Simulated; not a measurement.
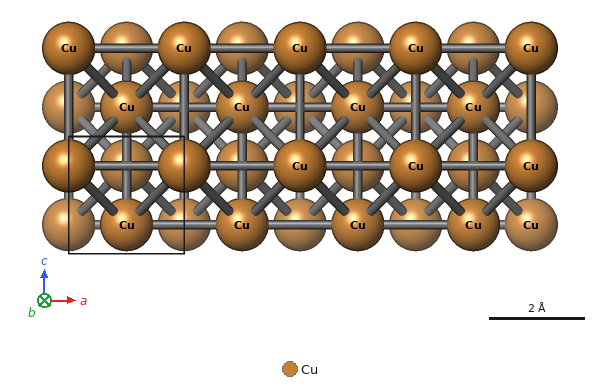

**Figure 1.** The input geometry (ball-and-stick view of the cell 2 times as large as that of the calculation, set on its symmetry axes, repeated 4 × 1 × 2, along the b axis). Near neighbours in the crystal (not all of them lie inside the picture): Cu has 10 Cu at 2.44 to 2.54 Å.

Cu: single-point calculation

Cu (2 atoms in the cell), computed with DFT PBE, scalar-relativistic, plane waves, PAW, no spin polarisation.

The structure derives from a Materials Project entry.

The input
```yaml
crystal:
  lattice:
    - [1.21846369, -3.9763780104, 0.0]
    - [1.21846369, 3.9763780104, 0.0]
    - [0.0, 0.0, 2.4754955235]
  atoms:
    - { symbol: Cu, position: [0.13386665, 0.86613335, 0.25] }
    - { symbol: Cu, position: [0.86613335, 0.13386665, 0.75] }
basis:
  ecutwfc: 420
kpoints:
  mp_grid: { grid: [8, 8, 8] }
hamiltonian:
  xc: pbe
scf:
  occupations: { method: gaussian, width: 0.1 }
output:
  forces: true
  stress: true
  eigenvalues: true
```

Launch command:
```bash
dft run input.yaml --threads 1 --pin off --max-ram 1228MiB --backend cpu --events-out ev --progress --plain --runs-dir out
```

Log
```
Engine: dft, aarch64-unknown-linux-gnu
Pseudopotentials: kind: paw
Pseudopotential: Cu, paw, valence charge 19, recommended cutoff 420 eV (normal), Cu.paw
Functional definition: PBE
  parameter kappa = 0.804
  parameter beta = 0.06672455060314922
  exchange = pbe_x(kappa = kappa, mu = beta*pi^2/3)
  correlation = pbe_c(beta = beta)
Crystal: 2 atoms, lattice volume = 23.988 Å³
Basis set: ecut = 420 eV, 445 PW (Γ), exchange–correlation on 60×60×36 points (8 copies of the dense FFT grid, shifted against one another)
Bands: 23, of which v1, the nominal top of the filled ones, is band 19 counted from 1 (18 counted from 0)
Symmetry: 8 space group operations
Space group: Cmcm (ITA 63), of the structure as read, at distance tolerance 2.9e-5 Å
k-points: 105 of 512
Non-local potential: Cu, projectors of the file, l = 0: 3, l = 1: 2, l = 2: 3, l = 3: 1
PAW form: soft (Blöchl's): semilocal exchange-correlation on the pseudo side does not see the compensation charge
PAW one-centre angular grid: Cu, 590 points (default); XC on 64 Gauss nodes
Initial density: superposition of atomic densities (neutral atoms: chi_scale 0, normalization atom), corrected by the library's trained network
Initial wavefunctions: pseudopotential atomic-orbital guess
Functional: x = pbe(κ = 0.804, μ = 0.2195149727645171), c = pbe(β = 0.06672455060314922)
SCF iter   1: F=—  HF=-13250.025331 eV  |F-HF|=—  |Δ(HF+E_count)|=         —  Δρ=2.78e-3  dr2=1.08e-3  ethr=1.77e-3  ⟨swp⟩=5.1  Hψ=8915  notcnv=0
preconditioner: auto → none  [metal: Δε(μ)=0.040 eV  Ē_g=10.551 eV  σ=0.100 eV  W_gap=0.22  n_scr=8 (ndim 8)  ℏωp=35.6 eV  f_vac=0.000  D(μ)=1.08/eV (n_scr^D=8)  sad-step TF]
SCF iter   2: F=—  HF=-13250.025430 eV  |F-HF|=—  |Δ(HF+E_count)|=   9.85e-5  Δρ=1.35e-3  dr2=3.27e-4  ethr=2.83e-6  ⟨swp⟩=2.0  Hψ=4497  notcnv=0
SCF iter   3: F=—  HF=-13250.025394 eV  |F-HF|=—  |Δ(HF+E_count)|=   3.50e-5  Δρ=6.16e-4  dr2=8.11e-5  ethr=8.61e-7  ⟨swp⟩=2.0  Hψ=3554  notcnv=0
SCF iter   4: F=—  HF=-13250.025370 eV  |F-HF|=—  |Δ(HF+E_count)|=   2.47e-5  Δρ=1.11e-4  dr2=3.61e-6  ethr=2.13e-7  ⟨swp⟩=2.0  Hψ=3471  notcnv=0
SCF iter   5: F=—  HF=-13250.025370 eV  |F-HF|=—  |Δ(HF+E_count)|=   2.55e-8  Δρ=4.53e-5  dr2=1.96e-7  ethr=9.51e-9  ⟨swp⟩=2.0  Hψ=3472  notcnv=0
SCF iter   6: F=-13250.025370 eV  HF=-13250.025370 eV  |F-HF|=7.35e-9  |Δ(HF+E_count)|=   1.88e-7  Δρ=1.08e-5  dr2=1.42e-8  ethr=2.63e-10  ⟨swp⟩=5.5  Hψ=10594  notcnv=0
SCF 1 converged in 6 iterations: F = -13250.025370 eV  dr2 = 1.42e-8
  greatest PAW one-centre occupation: 1.000 electrons in one spin orbital (limit 2), on the Cu atom at site 1 (counted from 0), in its partial waves of l = 0
SCF converged after 6 iterations
Free energy (F): -13250.025370 eV
Harris-Foulkes:  -13250.025370 eV  (|F-HF|=7.35e-9)
Internal energy: -13250.019900 eV  (E = F + TS)
E sigma→0 (E₀):  -13250.022635 eV
Entropy (-TS):   -0.005470 eV (-2.735 meV/atom)
Fermi energy:    16.460019 eV
--- Per-component energies (eV) ---
  E_band       = -732.143720
  E_kinetic    = 600.659782
  E_local      = -8263.131258  (includes V_loc(G=0)·N_el)
  E_nonlocal   = 779.893284
  E_hartree    = 3642.796540
  E_xc         = -179.277379
  E_vxc        = -231.367067  (∫ρ·V_xc dr)
  E_paw        = -3325.839387  (= ΣΔE_a)
  E_vpaw       = -903.800901  (= ΣTr[D̂ρ^β])
  E_aug_tail   = 0.000545  (compensation charges beyond the density's cutoff)
  E_ewald      = -6505.122028
  E_smearing   = -0.005470  (= −TS)
  E_closure    = 0.000000  (closes the sum)
  Σ components = -13250.025370   (vs F -13250.025370, Δ=0.00e0)
--- Forces (eV/Å), atoms counted from 1 ---
  atom   1  Cu     0.00000000     0.04224603     0.00000000
  atom   2  Cu     0.00000000    -0.04224603    -0.00000000
  max |Σ_I F_I| component: 0.00e0 eV/Å
--- Stress (GPa, compression-positive) ---
        7.218689      -0.000000       0.000000
       -0.000000       6.179239       0.000000
        0.000000       0.000000       6.102116
  P = ⅓ Tr σ = 6.5000 GPa (65.000 kbar)
--- Band table (eV; the first three rows and the last of 105) ---
  k-point 0: bands = ["-96.1646", "-96.1466", "-53.6002", "-53.5216", "-53.4845", "-53.4769", "-53.4567", "-53.4431", "7.1363", "11.4566", "12.2358", "12.7196", "13.4214", "13.6852", "14.1248", "14.4361", "14.6246", "14.7650", "15.0150", "16.3403", "21.2293", "31.1330", "34.7568"]
  k-point 1: bands = ["-96.1629", "-96.1462", "-53.5945", "-53.5323", "-53.4980", "-53.4804", "-53.4552", "-53.4427", "7.5404", "11.6879", "12.2831", "12.7623", "13.3315", "13.7596", "14.0865", "14.2913", "14.3135", "14.6875", "14.7305", "17.5019", "21.3663", "27.7331", "35.2515"]
  k-point 2: bands = ["-96.1584", "-96.1457", "-53.5786", "-53.5573", "-53.5310", "-53.4911", "-53.4515", "-53.4420", "8.6979", "12.1784", "12.4171", "12.7426", "13.1493", "13.5137", "13.9574", "14.0372", "14.2542", "14.6950", "14.7460", "19.5230", "21.8007", "23.2906", "32.2870"]
  k-point 104: bands = ["-96.1484", "-96.1484", "-53.6101", "-53.6101", "-53.5061", "-53.5061", "-53.4436", "-53.4436", "11.3734", "11.3734", "12.8408", "12.8408", "13.9850", "13.9850", "14.4716", "14.4716", "14.8976", "14.8976", "15.4430", "15.4430", "20.1248", "20.1248", "34.2788"]
```

Results in brief

| quantity | value |
| --- | --- |
| outcome | converged |
| space group (tolerance 0.01 Å) | Cmcm (63) |
| electrons treated | 38 |
| free energy | −13250.0254 eV |
| Fermi energy | 16.460 eV |
| gap on the k-point mesh | none (metallic) |
| pressure | 6.50 GPa |
| largest force (length of the vector) | 0.042 eV/Å |
| hardware | 1 thread of an Arm (aarch64) CPU, shared host |
| wall time | 2.9 s |
| peak memory | 0.32 GiB |

The cell is under a pressure of 6.5 GPa at this level, so it is not at its equilibrium volume.
